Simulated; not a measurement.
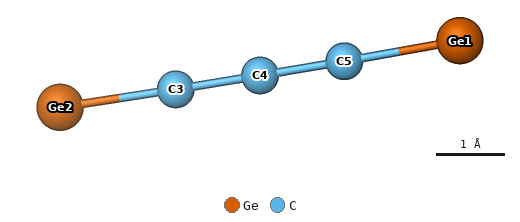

The structure (ball-and-stick view, seen at a tilt; atoms are numbered from 1 in the order of the input). Sticks mark near contacts. Bond lengths as drawn: C–C 1.30 Å and C–Ge 1.79 Å.

# Single-point calculation, with input and output: C$_{3}$Ge$_{2}$

C$_{3}$Ge$_{2}$, computed with RKS PBE0-D4/def2-TZVP.

The geometry comes from this level: PBE-D4/def2-SVP.

Output:
```
Functional definition: PBE0
  name "PBE0"
  cite "Adamo & Barone, J. Chem. Phys. 110, 6158 (1999) doi:10.1063/1.478522"
  cite "Perdew, Burke & Ernzerhof, Phys. Rev. Lett. 77, 3865 (1996) doi:10.1103/PhysRevLett.77.3865"
  parent pbe
  parameter a = 0.25
  parameter kappa = 0.804
  parameter beta = 0.06672455060314922
  exchange = (1 - a)*pbe_x(kappa = kappa, mu = beta*pi^2/3) + a*exact_x
  correlation = pbe_c(beta = beta)
these checks for a lower state are left out or cut short: starts
1342 factors; their error is unknown
mean field evaluation 1: about -116034.3892 eV, gradient 3.6e2 eV
mean field evaluation 2: about -116076.4251 eV, gradient 6.0e1 eV
mean field evaluation 4: about -116111.8696 eV, gradient 3.4e1 eV
mean field evaluation 8: about -116125.7581 eV, gradient 2.6e-3 eV
mean field -116126.31505052 eV, -4267.5633648633 hartree, gradient 2.7e-5 eV, S^2 0.000000; 0 other end points of the search recorded, 0 dependent functions left out
reference -116126.31507358 eV, -4267.5633657108 hartree; 41, 41 occupied and 148, 148 virtual orbitals, 1342 factors
Total energy: -116126.45874434 eV, -4267.5686455138 hartree
Checks for a lower state left out: starts
```

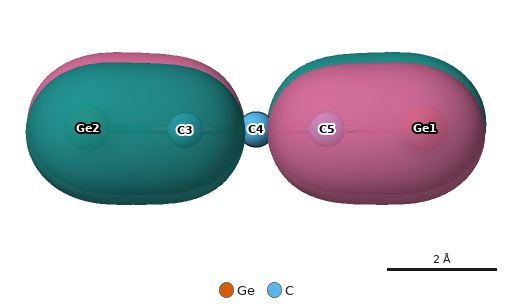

The HOMO at ±0.06 Å⁻³ᐟ² (teal and pink are the two phases), seen from the side. It lies mainly on C3 (25 %), C5 (25 %), Ge1 (20 %) and Ge2 (20 %); it is gerade (even under inversion). Its energy is −6.22 eV.

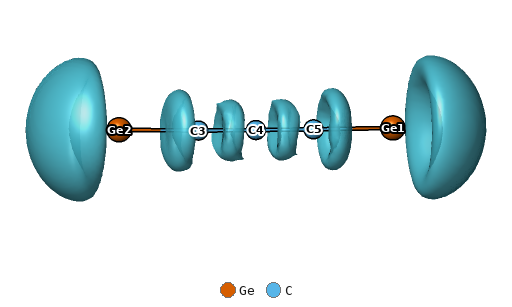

Isosurface of the ELF at 0.8 (cyan), seen from the side. Only the valence region is drawn (cores and ρ < 0.01 e/Å³ removed). Along the contacts the grid gives the following. C–C (1.30 Å): the ELF peaks at about 0.90 between the atoms (a double or triple bond). C–Ge (1.79 Å): the ELF peaks at about 0.85 in the valence shell of C, 0.6 Å from its nucleus, and is about 0.45 at the midpoint.

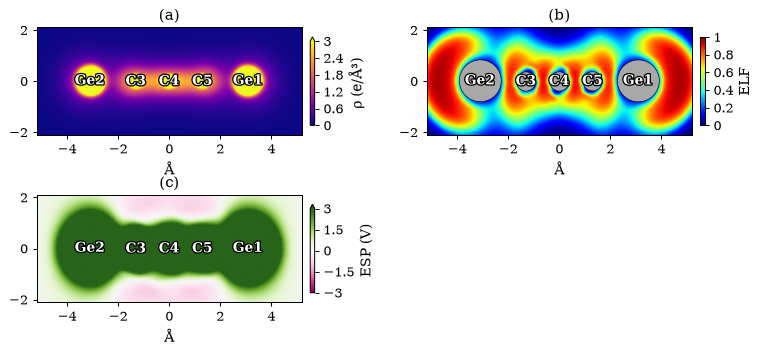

(a) electron density; (b) ELF; (c) electrostatic potential on a plane that holds the molecular axis. Grey discs, where drawn, cover atomic cores. The section cuts through Ge and C sites. C–C (1.30 Å): ρ is about 2.4 e/Å³ halfway; the ELF peaks at about 0.90 between the atoms (a double or triple bond).

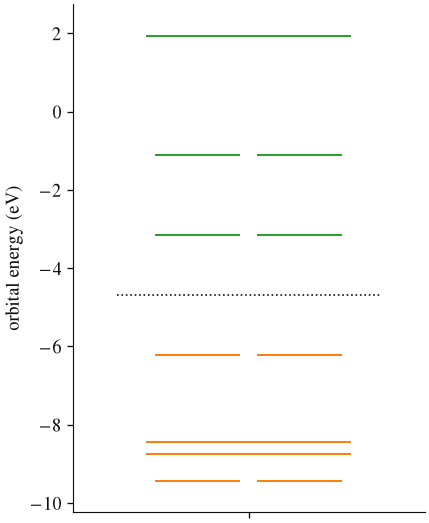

Orbital energies near the frontier; the dotted line parts filled from empty levels, and levels within 0.02 eV of each other stand side by side. Highest filled −6.22 eV, lowest empty −3.14 eV, 3.08 eV apart.

The run was set up as follows.

Input file:
```yaml
crystal:
  periodic: [false, false, false]
  atoms:
    - {symbol: Ge, position_ang: [-1.635956, -2.408109, 1.050294]}
    - {symbol: Ge, position_ang: [1.637284, 2.418749, -1.023192]}
    - {symbol: C, position_ang: [0.681863, 1.015047, -0.450034]}
    - {symbol: C, position_ang: [-0.000229, -0.004288, -0.010393]}
    - {symbol: C, position_ang: [-0.682962, -1.021410, 0.433334]}
basis:
  gaussian: {orbitals: def2-TZVP, initial_orbitals: start.molden}
hamiltonian: {xc: pbe0, dispersion: d4}
scf: {omitted_lower_state_checks: [starts]}
output: {orbitals: {seedname: orbitals}}
```

Launched with:
```bash
dft run in.yaml --threads 4 --pin off --events-out ev --progress --plain --max-ram 4787MiB
```

Results in brief:

- outcome: converged
- total energy: −116126.4587 eV
- mean-field energy: −116126.3151 eV
- dispersion energy: −0.1437 eV
- SCF solution under orbital rotations: stable
- HOMO: −6.22 eV
- LUMO: −3.14 eV
- hardware: 4 threads of Arm Neoverse V2, 23 GiB of memory available, shared host
- wall time: 3 s (CPU time 11 s)
- peak memory: 0.53 GiB
